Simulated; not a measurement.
# Photoemission and inverse photoemission of BP

BP in the cubic space group F4̄3m, a = 4.538 Å. An r²SCAN calculation by the program (a plane-wave cutoff of 500 eV and 10 × 10 × 10 k-points); the density of states was taken on 18 × 18 × 18 k-points. Each shell's density of states is weighted with its atomic cross section and broadened (Gaussian of 0.6 eV, Lorentzian of 0.05 eV growing by 0.08 eV per eV of depth). The inverse spectrum is the broadened density of empty states without matrix elements.

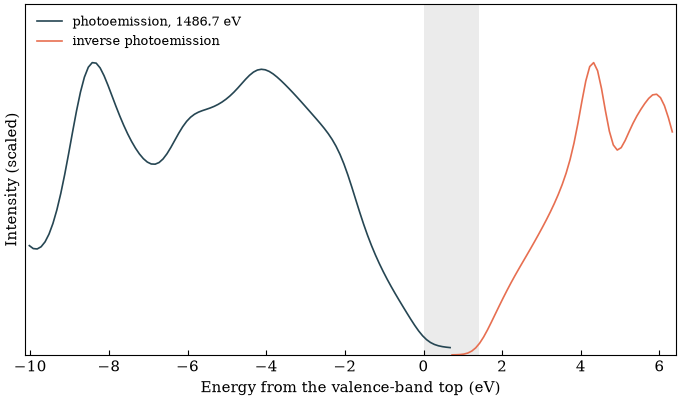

The levels leave a gap of 1.4 eV (shaded). Read at a tenth of each curve's maximum in the plot, the two spectra stand 1.9 eV apart: the photoemission edge lies 0.2 eV below the highest filled state and the inverse spectrum sets in 0.3 eV above the lowest empty state, since few states lie there. By the density of states the highest filled states are a mix of B 2p (51 %) and P 3p (45 %). Weighted with their cross sections, the filled states in the plot are mostly P 3p (65 %) with P 3s (24 %) and B 2s (10 %).

r²SCAN as a rule gives too small a gap.

The run (SCF, bands and DOS, r2SCAN, BP, 2 atoms, k-mesh 10×10×10, cutoff 500 eV, dense mesh 18×18×18) took 6.8 s on 2 threads of Arm Neoverse V1, shared host.
